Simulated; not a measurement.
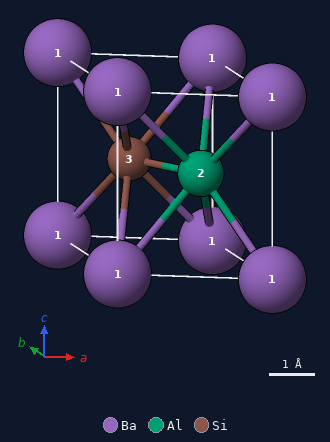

The input geometry (ball-and-stick view of the cell of the calculation, seen slightly off an axis; atoms are numbered from 1 in the order of the input). An atom can appear more than once, as a periodic image. Near neighbours in the periodic cell (some may lie outside the picture): Ba has 6 Al at 2.96 Å and 6 Si at 2.96 Å; Al has 6 Ba at 2.96 Å and 3 Si at 2.04 Å; Si has 3 Al at 2.04 Å and 6 Ba at 2.96 Å.

# Geometry relaxation, with input and output: BaAlSi (part 1 of 3)

- system: BaAlSi (3 atoms in the cell)
- method: DFT, PBEsol, PAW with the program's default frozen-core files, scalar-relativistic, no spin polarisation

The structure derives from a Materials Project entry. Its volume is 0.55 times that of the source entry. It belongs to a series of runs on one base structure; here: shape and atoms relaxed at 0.55 of the volume. Figures and captions count atoms from 1; the log counts them from 0 in places.

The input
```yaml
crystal:
  lattice:
    - [3.529320119, 0.0, 0.0]
    - [-1.7646600595, 3.0564808812, 0.0]
    - [0.0, 0.0, 4.281654134]
  atoms:
    - { symbol: Ba, position: [0.0, 0.0, 0.0] }
    - { symbol: Al, position: [0.6666666667, 0.3333333333, 0.5] }
    - { symbol: Si, position: [0.3333333333, 0.6666666667, 0.5] }
kpoints:
  mp_grid: { grid: [10, 10, 7] }
scf:
  occupations: { method: fermi_dirac, width: 0.05 }
hamiltonian:
  xc: pbesol
  pseudopotentials: { kind: paw }
output:
  forces: true
  stress: true
relax:
  f_tol: 0.01
  max_steps: 30
  cell: { stress_tol: 0.45, fix: [volume] }
```

Run on 1 thread of Intel Xeon @ 2.50GHz (Skylake/Cascade Lake), 32 GiB of memory available, shared host.

Command:
```bash
dft run input.yaml --threads 1 --pin off --max-ram 3072MiB --backend cpu --events-out ev --progress --plain --runs-dir out
```

Output
```
Engine: dft, x86_64-unknown-linux-gnu
Pseudopotentials: kind: paw
Pseudopotential: Ba, paw, valence charge 10, recommended cutoff 420 eV (normal), Ba.paw
Pseudopotential: Al, paw, valence charge 3, recommended cutoff 420 eV (normal), Al.paw
Pseudopotential: Si, paw, valence charge 4, recommended cutoff 420 eV (normal), Si.paw
Functional definition: PBEsol
  exchange = pbesol_x
  correlation = pbesol_c
Crystal: 3 atoms, lattice volume = 46.187 Å³
Basis set: ecut = 420 eV, 921 PW (Γ), exchange–correlation on 48×48×60 points (8 copies of the dense FFT grid, shifted against one another)
Bands: 13, of which v1, the nominal top of the filled ones, is band 9 counted from 1 (8 counted from 0)
Symmetry: 12 space group operations
Space group: P-6m2 (ITA 187), of the structure as read, at distance tolerance 3.6e-5 Å
k-points: 56 of 700 (time reversal used)
Non-local potential: Ba, projectors of the file, l = 0: 3, l = 1: 2, l = 2: 2, l = 3: 2
Non-local potential: Al, projectors of the file, l = 0: 2, l = 1: 2, l = 2: 1
Non-local potential: Si, projectors of the file, l = 0: 2, l = 1: 2, l = 2: 2
PAW form: soft (Blöchl's): semilocal exchange-correlation on the pseudo side does not see the compensation charge
PAW frozen core: Ba, regenerated for the run's functional, and the local potential with it (the file was generated under x = pbe(κ = 0.804, μ = 0.2195149727645171), c = pbe(β = 0.06672455060314922))
PAW frozen core: Al, regenerated for the run's functional, and the local potential with it (the file was generated under x = pbe(κ = 0.804, μ = 0.2195149727645171), c = pbe(β = 0.06672455060314922))
PAW frozen core: Si, regenerated for the run's functional, and the local potential with it (the file was generated under x = pbe(κ = 0.804, μ = 0.2195149727645171), c = pbe(β = 0.06672455060314922))
PAW one-centre angular grid: Ba, 194 points (default); XC on 64 Gauss nodes
PAW one-centre angular grid: Al, 110 points (default); XC on 64 Gauss nodes
PAW one-centre angular grid: Si, 110 points (default); XC on 64 Gauss nodes
Initial density: superposition of atomic densities (neutral atoms: chi_scale 0, normalization atom), corrected by the library's trained network
Initial wavefunctions: pseudopotential atomic-orbital guess
Functional: x = pbesol(κ = 0.804, μ = 0.12345679012345678), c = pbesol(β = 0.046)
SCF iter   1: F=—  HF=-7003.950021 eV  |F-HF|=—  |Δ(HF+E_count)|=         —  Δρ=5.07e-3  dr2=1.19e-2  ethr=1.77e-3  ⟨swp⟩=7.8  Hψ=5765  notcnv=0
preconditioner: auto → none  [metal: Δε(μ)=0.054 eV  Ē_g=11.041 eV  σ=0.050 eV  W_gap=0.26  n_scr=8 (ndim 8)  ℏωp=21.2 eV  f_vac=0.000  D(μ)=1.67/eV (n_scr^D=20)  sad-step TF]
SCF iter   2: F=—  HF=-7003.948195 eV  |F-HF|=—  |Δ(HF+E_count)|=   1.83e-3  Δρ=3.16e-3  dr2=5.05e-3  ethr=7.03e-5  ⟨swp⟩=1.1  Hψ=1180  notcnv=0
SCF iter   3: F=—  HF=-7003.947109 eV  |F-HF|=—  |Δ(HF+E_count)|=   1.09e-3  Δρ=4.56e-4  dr2=2.64e-4  ethr=2.97e-5  ⟨swp⟩=2.3  Hψ=991  notcnv=0  defer=1
SCF iter   4: F=—  HF=-7003.947028 eV  |F-HF|=—  |Δ(HF+E_count)|=   8.05e-5  Δρ=1.40e-4  dr2=1.64e-5  ethr=1.55e-6  ⟨swp⟩=2.0  Hψ=998  notcnv=0  defer=1
SCF iter   5: F=—  HF=-7003.947022 eV  |F-HF|=—  |Δ(HF+E_count)|=   5.70e-6  Δρ=3.52e-5  dr2=8.51e-7  ethr=9.66e-8  ⟨swp⟩=2.3  Hψ=1189  notcnv=0  defer=1
SCF iter   6: F=-7003.947022 eV  HF=-7003.947022 eV  |F-HF|=4.74e-8  |Δ(HF+E_count)|=   1.77e-7  Δρ=9.76e-6  dr2=7.90e-8  ethr=5.88e-10  ⟨swp⟩=4.7  Hψ=2552  notcnv=0
SCF 1 converged in 6 iterations: F = -7003.947022 eV  dr2 = 7.90e-8
  greatest PAW one-centre occupation: 0.957 electrons in one spin orbital (limit 2), on the Ba atom at site 0 (counted from 0), in its partial waves of l = 0
relax step   1: F+E_penalty+E_count = -7003.94702214 eV  Δ(F+E_penalty+E_count) = +0.000e0 eV  max|allowed force component| = 1.218e-16 eV/Å  Δτ_max = 0.0000 Å  P = +85.077 GPa  Ω = 46.187 Å³  fix = [volume]  reactions: volume +85.077 GPa  (6 SCF iters, dr2 threshold 1.00e-7 eV, accepted)
Basis set: ecut = 420 eV, 877 PW (Γ), exchange–correlation on 48×48×60 points (8 copies of the dense FFT grid, shifted against one another)
Initial density: handed on by an earlier stage of this run
Initial wavefunctions: those handed on with the density
iter 1 solved again at ethr=8.77e-5 eV; its pass at ethr=3.10e-3 eV (dr2=1.49e-2 eV) is discarded
SCF iter   1: F=—  HF=-7004.410151 eV  |F-HF|=—  |Δ(HF+E_count)|=         —  Δρ=4.64e-3  dr2=1.52e-2  ethr=8.77e-5  ⟨swp⟩=2.0  Hψ=7549  notcnv=0
preconditioner: auto → none  [metal: Δε(μ)=0.020 eV  Ē_g=10.985 eV  σ=0.050 eV  W_gap=0.10  n_scr=8 (ndim 8)  ℏωp=21.2 eV  f_vac=0.000  D(μ)=1.74/eV (n_scr^D=20)]
SCF iter   2: F=—  HF=-7004.403809 eV  |F-HF|=—  |Δ(HF+E_count)|=   6.34e-3  Δρ=1.38e-3  dr2=8.22e-4  ethr=8.77e-5  ⟨swp⟩=2.9  Hψ=1369  notcnv=0
SCF iter   3: F=—  HF=-7004.403433 eV  |F-HF|=—  |Δ(HF+E_count)|=   3.76e-4  Δρ=5.36e-4  dr2=1.39e-4  ethr=4.84e-6  ⟨swp⟩=2.0  Hψ=1386  notcnv=0
SCF iter   4: F=—  HF=-7004.403344 eV  |F-HF|=—  |Δ(HF+E_count)|=   8.98e-5  Δρ=1.91e-4  dr2=1.25e-5  ethr=8.18e-7  ⟨swp⟩=2.1  Hψ=1078  notcnv=0
SCF iter   5: F=-7004.403339 eV  HF=-7004.403339 eV  |F-HF|=3.67e-8  |Δ(HF+E_count)|=   4.69e-6  Δρ=2.89e-5  dr2=2.04e-7  ethr=1.76e-9  ⟨swp⟩=5.2  Hψ=3897  notcnv=0
SCF 2 converged in 5 iterations: F = -7004.403339 eV  dr2 = 2.04e-7
relax step   2: F+E_penalty+E_count = -7004.40333887 eV  Δ(F+E_penalty+E_count) = -4.563e-1 eV  max|allowed force component| = 1.419e-16 eV/Å  Δτ_max = 0.0000 Å  P = +79.517 GPa  Ω = 46.187 Å³  energy of the carried Pulay correction = +1.741e-5 eV  fix = [volume]  reactions: volume +79.517 GPa  (5 SCF iters, dr2 threshold 3.00e-7 eV, accepted)
Basis set: ecut = 420 eV, 913 PW (Γ), exchange–correlation on 48×48×60 points (8 copies of the dense FFT grid, shifted against one another)
iter 1 solved again at ethr=6.67e-5 eV; its pass at ethr=3.10e-3 eV (dr2=1.13e-2 eV) is discarded
SCF iter   1: F=—  HF=-7004.726366 eV  |F-HF|=—  |Δ(HF+E_count)|=         —  Δρ=3.95e-3  dr2=1.17e-2  ethr=6.67e-5  ⟨swp⟩=2.5  Hψ=8147  notcnv=0
preconditioner: auto → none  [insulator: Δε(μ)=0.210 eV  Ē_g=10.947 eV  σ=0.050 eV  W_gap=0.50  n_scr=8 (ndim 8)  ℏωp=21.2 eV  f_vac=0.000  D(μ)=1.07/eV (n_scr^D=8)  ε∞_Penn≈4.7]
SCF iter   2: F=—  HF=-7004.721504 eV  |F-HF|=—  |Δ(HF+E_count)|=   4.86e-3  Δρ=1.21e-3  dr2=4.96e-4  ethr=6.67e-5  ⟨swp⟩=3.1  Hψ=1392  notcnv=0
SCF iter   3: F=—  HF=-7004.721231 eV  |F-HF|=—  |Δ(HF+E_count)|=   2.72e-4  Δρ=4.70e-4  dr2=6.61e-5  ethr=2.92e-6  ⟨swp⟩=2.1  Hψ=1289  notcnv=0
SCF iter   4: F=—  HF=-7004.721124 eV  |F-HF|=—  |Δ(HF+E_count)|=   1.07e-4  Δρ=1.31e-4  dr2=7.70e-6  ethr=3.89e-7  ⟨swp⟩=2.3  Hψ=1110  notcnv=0
SCF iter   5: F=-7004.721121 eV  HF=-7004.721122 eV  |F-HF|=2.96e-8  |Δ(HF+E_count)|=   2.68e-6  Δρ=2.06e-5  dr2=1.24e-7  ethr=1.76e-9  ⟨swp⟩=5.7  Hψ=4085  notcnv=0
SCF 3 converged in 5 iterations: F = -7004.721121 eV  dr2 = 1.24e-7
relax step   3: F+E_penalty+E_count = -7004.72112149 eV  Δ(F+E_penalty+E_count) = -3.178e-1 eV  max|allowed force component| = 1.079e-16 eV/Å  Δτ_max = 0.0000 Å  P = +74.905 GPa  Ω = 46.187 Å³  energy of the carried Pulay correction = +3.445e-5 eV  fix = [volume]  reactions: volume +74.905 GPa  (5 SCF iters, dr2 threshold 3.00e-7 eV, accepted)
Basis set: ecut = 420 eV, 901 PW (Γ), exchange–correlation on 48×48×60 points (8 copies of the dense FFT grid, shifted against one another)
iter 1 solved again at ethr=8.79e-5 eV; its pass at ethr=3.10e-3 eV (dr2=1.49e-2 eV) is discarded
SCF iter   1: F=—  HF=-7004.914832 eV  |F-HF|=—  |Δ(HF+E_count)|=         —  Δρ=4.42e-3  dr2=1.55e-2  ethr=8.79e-5  ⟨swp⟩=2.3  Hψ=8172  notcnv=0
preconditioner: auto → none  [metal: Δε(μ)=0.023 eV  Ē_g=10.892 eV  σ=0.050 eV  W_gap=0.11  n_scr=8 (ndim 8)  ℏωp=21.2 eV  f_vac=0.000  D(μ)=1.24/eV (n_scr^D=8)]
SCF iter   2: F=—  HF=-7004.908742 eV  |F-HF|=—  |Δ(HF+E_count)|=   6.09e-3  Δρ=1.36e-3  dr2=5.67e-4  ethr=8.79e-5  ⟨swp⟩=3.4  Hψ=1505  notcnv=0
SCF iter   3: F=—  HF=-7004.908446 eV  |F-HF|=—  |Δ(HF+E_count)|=   2.96e-4  Δρ=4.94e-4  dr2=6.36e-5  ethr=3.34e-6  ⟨swp⟩=2.1  Hψ=1367  notcnv=0
SCF iter   4: F=—  HF=-7004.908323 eV  |F-HF|=—  |Δ(HF+E_count)|=   1.23e-4  Δρ=1.19e-4  dr2=7.16e-6  ethr=3.74e-7  ⟨swp⟩=2.3  Hψ=1103  notcnv=0
SCF iter   5: F=-7004.908320 eV  HF=-7004.908320 eV  |F-HF|=7.87e-8  |Δ(HF+E_count)|=   2.29e-6  Δρ=2.80e-5  dr2=2.33e-7  ethr=1.76e-9  ⟨swp⟩=5.9  Hψ=4236  notcnv=0
SCF 4 converged in 5 iterations: F = -7004.908320 eV  dr2 = 2.33e-7
relax step   4: F+E_penalty+E_count = -7004.90832039 eV  Δ(F+E_penalty+E_count) = -1.872e-1 eV  max|allowed force component| = 1.820e-16 eV/Å  Δτ_max = 0.0000 Å  P = +69.923 GPa  Ω = 46.187 Å³  energy of the carried Pulay correction = +5.120e-5 eV  fix = [volume]  reactions: volume +69.923 GPa  (5 SCF iters, dr2 threshold 3.00e-7 eV, accepted)
Basis set: ecut = 420 eV, 935 PW (Γ), exchange–correlation on 48×48×60 points (8 copies of the dense FFT grid, shifted against one another)
iter 1 solved again at ethr=1.27e-4 eV; its pass at ethr=3.10e-3 eV (dr2=2.15e-2 eV) is discarded
SCF iter   1: F=—  HF=-7005.029697 eV  |F-HF|=—  |Δ(HF+E_count)|=         —  Δρ=5.19e-3  dr2=2.20e-2  ethr=1.27e-4  ⟨swp⟩=2.0  Hψ=8173  notcnv=0
preconditioner: auto → none  [metal: Δε(μ)=0.013 eV  Ē_g=10.837 eV  σ=0.050 eV  W_gap=0.07  n_scr=8 (ndim 8)  ℏωp=21.2 eV  f_vac=0.000  D(μ)=3.29/eV (n_scr^D=26)]
SCF iter   2: F=—  HF=-7005.022385 eV  |F-HF|=—  |Δ(HF+E_count)|=   7.31e-3  Δρ=1.53e-3  dr2=9.92e-4  ethr=1.27e-4  ⟨swp⟩=3.6  Hψ=1553  notcnv=0
SCF iter   3: F=—  HF=-7005.021983 eV  |F-HF|=—  |Δ(HF+E_count)|=   4.03e-4  Δρ=6.89e-4  dr2=1.29e-4  ethr=5.83e-6  ⟨swp⟩=2.8  Hψ=1692  notcnv=0
SCF iter   4: F=—  HF=-7005.021863 eV  |F-HF|=—  |Δ(HF+E_count)|=   1.20e-4  Δρ=2.94e-4  dr2=3.89e-5  ethr=7.58e-7  ⟨swp⟩=2.6  Hψ=1204  notcnv=0
SCF iter   5: F=—  HF=-7005.021848 eV  |F-HF|=—  |Δ(HF+E_count)|=   1.42e-5  Δρ=7.18e-5  dr2=1.34e-6  ethr=2.29e-7  ⟨swp⟩=2.6  Hψ=1181  notcnv=0
SCF iter   6: F=-7005.021848 eV  HF=-7005.021848 eV  |F-HF|=1.96e-8  |Δ(HF+E_count)|=   4.48e-7  Δρ=1.09e-5  dr2=4.49e-8  ethr=1.76e-9  ⟨swp⟩=6.5  Hψ=3414  notcnv=0
SCF 5 converged in 6 iterations: F = -7005.021848 eV  dr2 = 4.49e-8
  greatest PAW one-centre occupation: 0.958 electrons in one spin orbital (limit 2), on the Ba atom at site 0 (counted from 0), in its partial waves of l = 0
relax step   5: F+E_penalty+E_count = -7005.02184801 eV  Δ(F+E_penalty+E_count) = -1.135e-1 eV  max|allowed force component| = 2.066e-16 eV/Å  Δτ_max = 0.0000 Å  P = +65.220 GPa  Ω = 46.187 Å³  energy of the carried Pulay correction = +6.773e-5 eV  fix = [volume]  reactions: volume +65.220 GPa  (6 SCF iters, dr2 threshold 3.00e-7 eV, accepted)
Basis set: ecut = 420 eV, 911 PW (Γ), exchange–correlation on 48×48×60 points (8 copies of the dense FFT grid, shifted against one another)
iter 1 solved again at ethr=2.84e-4 eV; its pass at ethr=3.10e-3 eV (dr2=4.83e-2 eV) is discarded
SCF iter   1: F=—  HF=-7005.226891 eV  |F-HF|=—  |Δ(HF+E_count)|=         —  Δρ=7.39e-3  dr2=4.87e-2  ethr=2.84e-4  ⟨swp⟩=2.0  Hψ=8219  notcnv=0
preconditioner: auto → none  [metal: Δε(μ)=0.007 eV  Ē_g=10.819 eV  σ=0.050 eV  W_gap=0.04  n_scr=8 (ndim 8)  ℏωp=21.2 eV  f_vac=0.000  D(μ)=2.60/eV (n_scr^D=26)]
SCF iter   2: F=—  HF=-7005.212950 eV  |F-HF|=—  |Δ(HF+E_count)|=   1.39e-2  Δρ=2.19e-3  dr2=3.22e-3  ethr=2.84e-4  ⟨swp⟩=3.8  Hψ=1616  notcnv=0
SCF iter   3: F=—  HF=-7005.211882 eV  |F-HF|=—  |Δ(HF+E_count)|=   1.07e-3  Δρ=1.06e-3  dr2=3.08e-4  ethr=1.89e-5  ⟨swp⟩=3.3  Hψ=1686  notcnv=0
SCF iter   4: F=—  HF=-7005.211825 eV  |F-HF|=—  |Δ(HF+E_count)|=   5.65e-5  Δρ=1.71e-4  dr2=1.18e-5  ethr=1.81e-6  ⟨swp⟩=2.1  Hψ=1108  notcnv=0
SCF iter   5: F=—  HF=-7005.211780 eV  |F-HF|=—  |Δ(HF+E_count)|=   4.48e-5  Δρ=2.95e-5  dr2=2.70e-7  ethr=1.76e-9  ⟨swp⟩=5.9  Hψ=4376  notcnv=0
SCF iter   6: F=-7005.211780 eV  HF=-7005.211780 eV  |F-HF|=6.87e-9  |Δ(HF+E_count)|=   1.45e-9  Δρ=4.06e-6  dr2=1.07e-8  ethr=1.59e-9  ⟨swp⟩=4.7  Hψ=3398  notcnv=0
SCF 6 converged in 6 iterations: F = -7005.211780 eV  dr2 = 1.07e-8
relax step   6: F+E_penalty+E_count = -7005.21178048 eV  Δ(F+E_penalty+E_count) = -1.899e-1 eV  max|allowed force component| = 8.943e-17 eV/Å  Δτ_max = 0.0000 Å  P = +61.663 GPa  Ω = 46.187 Å³  energy of the carried Pulay correction = +8.411e-5 eV  fix = [volume]  reactions: volume +61.663 GPa  (6 SCF iters, dr2 threshold 3.00e-7 eV, accepted)
Basis set: ecut = 420 eV, 887 PW (Γ), exchange–correlation on 48×48×60 points (8 copies of the dense FFT grid, shifted against one another)
iter 1 solved again at ethr=1.24e-4 eV; its pass at ethr=3.10e-3 eV (dr2=2.11e-2 eV) is discarded
```

Timing: the run behind this (3 atoms in its input) took 1.8 min of wall time on one thread of Intel Xeon Platinum 8259CL (Skylake/Cascade Lake). The machine was shared with other jobs. The program was a development build.
